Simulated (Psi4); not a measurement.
# C2H2F2 (vinylidene fluoride) at wB97M-V/aug-cc-pVDZ

What is the energy change on altering one bond length of C2H2F2 (vinylidene fluoride) at wB97M-V/aug-cc-pVDZ? 

The calculation is run with Psi4 1.11.

3 further runs of the same task are left out: 3 set aside as unsound or not needed.

**Measured values to compare with.**

From NIST CCCBDB, for the gas: dipole moment 1.38 D.

How close the calculation comes is told below.

**1. Starting point**

C2H2F2: 6 atoms, total charge 0, spin state singlet. As SMILES, `C=C(F)F`. Geometry: relaxed at PBE0-D4/def2-TZVP.

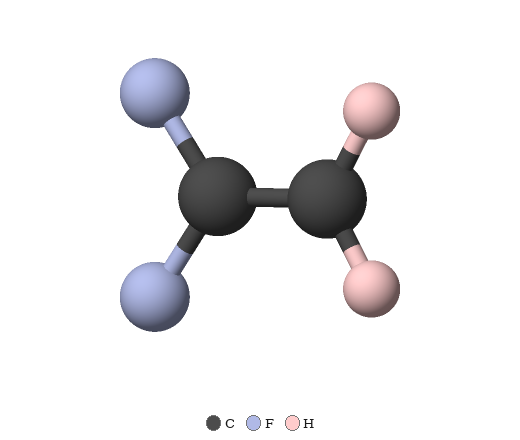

The structure, seen from a chosen angle (carbon dark grey, fluorine light blue, hydrogen pink).

**2. The energy at wB97M-V/aug-cc-pVDZ**

c2h2f2.xyz

```xyz
6
C2H2F2
C     -0.115900     0.471000    -0.544400
C      0.105000    -0.394600     0.420100
F     -0.454900    -0.363600     1.607600
F      0.919200    -1.422100     0.343000
H      0.394200     0.360600    -1.488400
H     -0.805600     1.284800    -0.384200
```

calc.py

```python
import psi4

psi4.set_memory(1600000000)
psi4.set_num_threads(1)
psi4.core.set_output_file('run.log', False)

with open('c2h2f2.xyz') as f:
    atoms = ''.join(f.readlines()[2:])
m = psi4.geometry('0 1\n' + atoms + 'symmetry c1')

psi4.set_options({
    'reference': 'rks',
    'puream': True,
    'e_convergence': 1e-09,
    'd_convergence': 1e-08,
    'scf_type': 'pk',
    'dft_radial_points': 99,
    'dft_spherical_points': 590,
})

e = psi4.energy('wb97m-v/aug-cc-pVDZ')
print('E =', round(e, 9))
```

Run with:

```sh
$ python calc.py
```

run.log (excerpt; [...] marks lines left out):

```text
[...]
  Running in c1 symmetry.
[...]
  Nuclear repulsion =  118.253191627133290
[...]
  Multiplicity = 1
[...]
  Nalpha       = 16
  Nbeta        = 16
[...]
    Number of basis functions: 110
[...]
   @RKS iter   1:  -276.85977960502436   -3.76975e-01   5.29073e-03 ADIIS/DIIS
[...]
   @RKS iter  11:  -277.02231472769529   -3.46745e-12   3.26976e-09 DIIS
[...]
    Orbital Energies [Eh]
    ---------------------
    Doubly Occupied:
       1A    -24.979163     2A    -24.979161     3A    -10.540349
       4A    -10.369315     5A     -1.445092     6A     -1.383057
       7A     -0.919365     8A     -0.773621     9A     -0.708417
      10A     -0.654228    11A     -0.645587    12A     -0.572040
      13A     -0.563232    14A     -0.551062    15A     -0.525204
      16A     -0.371193
[...]
  @RKS Final Energy:  -277.02231472769529
   => Energetics <=
    Nuclear Repulsion Energy =            118.2531916271332904
    One-Electron Energy =                -615.8774114164459661
    Two-Electron Energy =                 243.9913152486242609
    DFT Exchange-Correlation Energy =     -23.5203175209058557
    Empirical Dispersion Energy =           0.0000000000000000
    VV10 Nonlocal Energy =                  0.1309073338990331
    Total Energy =                       -277.0223147276952886
[...]
 Multipole Moments:
 ------------------------------------------------------------------------------------
     Multipole            Electronic (a.u.)      Nuclear  (a.u.)        Total (a.u.)
 ------------------------------------------------------------------------------------
 L = 1.  Multiply by 2.5417464519 to convert [e a0] to [Debye]
 Dipole X            :          0.7393229           -0.8221528           -0.0828299
 Dipole Y            :         -2.8968204            3.2212958            0.3244754
 Dipole Z            :          3.2278394           -3.5894198           -0.3615804
 Magnitude           :                                                    0.4928341
[...]
```

Standard output:

```text
E = -277.022314728
```

It took 2.1 min on 1 thread of Intel Xeon Platinum 8488C (Sapphire Rapids), shared host; peak memory 0.7 GiB.

**3. The distorted shape at the same level**

c2h2f2.dat

```
memory 1600 MB

molecule {
  0 1
  C
  C 1 R2
  F 2 R3 1 A3
  F 2 R4 1 A4 3 D4
  H 1 R5 2 A5 4 D5
  H 1 R6 5 A6 2 D6

  R2 = 1.314656
  R3 = 1.7072
  A3 = 125.18535
  R4 = 1.313249
  A4 = 125.188
  D4 = -179.99944
  R5 = 1.078669
  A5 = 119.68351
  D5 = 0.00229
  R6 = 1.078712
  A6 = 120.63326
  D6 = -179.99501
  symmetry c1
}

set basis aug-cc-pVDZ
set puream true
set e_convergence 1e-09
set d_convergence 1e-08
set scf_type pk
set dft_radial_points 99
set dft_spherical_points 590

e_tot, wfn = energy('wb97m-v', return_wfn=True)
```

Run with:

```sh
$ psi4 -n 1 c2h2f2.dat c2h2f2.out
```

c2h2f2.out (excerpt; [...] marks lines left out):

```text
[...]
  Running in c1 symmetry.
[...]
  Nuclear repulsion =  108.618774802423445
[...]
  Multiplicity = 1
[...]
  Nalpha       = 16
  Nbeta        = 16
[...]
    Number of basis functions: 110
[...]
   @RKS iter   1:  -276.79997132821438   -7.51565e-01   5.43217e-03 ADIIS/DIIS
[...]
   @RKS iter  12:  -276.96712299293466   -1.24487e-11   7.68156e-09 DIIS
[...]
    Orbital Energies [Eh]
    ---------------------
    Doubly Occupied:
       1A    -25.010918     2A    -24.925905     3A    -10.567985
       4A    -10.404746     5A     -1.439218     6A     -1.271958
       7A     -0.942474     8A     -0.769167     9A     -0.665111
      10A     -0.646021    11A     -0.643229    12A     -0.559203
      13A     -0.531650    14A     -0.510207    15A     -0.499827
      16A     -0.404317
[...]
  @RKS Final Energy:  -276.96712299293466
   => Energetics <=
    Nuclear Repulsion Energy =            108.6187748024234452
    One-Electron Energy =                -596.9498708245250782
    Two-Electron Energy =                 234.6238398635704812
    DFT Exchange-Correlation Energy =     -23.3915224796774943
    Empirical Dispersion Energy =           0.0000000000000000
    VV10 Nonlocal Energy =                  0.1316556452740090
    Total Energy =                       -276.9671229929346623
[...]
 Multipole Moments:
 ------------------------------------------------------------------------------------
     Multipole            Electronic (a.u.)      Nuclear  (a.u.)        Total (a.u.)
 ------------------------------------------------------------------------------------
 L = 1.  Multiply by 2.5417464519 to convert [e a0] to [Debye]
 Dipole X            :         -0.0000587            0.0000857            0.0000269
 Dipole Y            :          0.2804305            0.3026054            0.5830359
 Dipole Z            :          4.0664340           -5.1058613           -1.0394274
 Magnitude           :                                                    1.1917802
[...]
```

Run time: 1.9 min. Hardware: 1 thread of Intel Xeon Platinum 8488C (Sapphire Rapids), shared host; peak memory 0.7 GiB.

**4. Results**

Level: wB97M-V/aug-cc-pVDZ.

| quantity | value |
| --- | --- |
| first shape: total energy | -277.02231 Eh |
| first shape: dipole moment | 1.25 D |
| first shape: HOMO energy | -10.10 eV |
| first shape: LUMO energy | 0.47 eV |
| first shape: HOMO–LUMO gap | 10.57 eV |
| distorted shape: total energy | -276.96712 Eh |
| distorted shape: dipole moment | 3.03 D |
| distorted shape: HOMO energy | -11.00 eV |
| distorted shape: LUMO energy | 0.16 eV |
| distorted shape: HOMO–LUMO gap | 11.16 eV |
| energy change with the C2–F3 bond stretched from 1.313 to 1.707 Å | 1.502 eV |

In words: With the C2–F3 bond stretched from 1.313 to 1.707 Å the energy rises by 1.50 eV (35 kcal/mol). The first shape isn't relaxed at this level, so the change isn't measured from a minimum. The measured dipole moment is 1.38 D (NIST CCCBDB); the computed value is 0.13 D (9 %) too low.
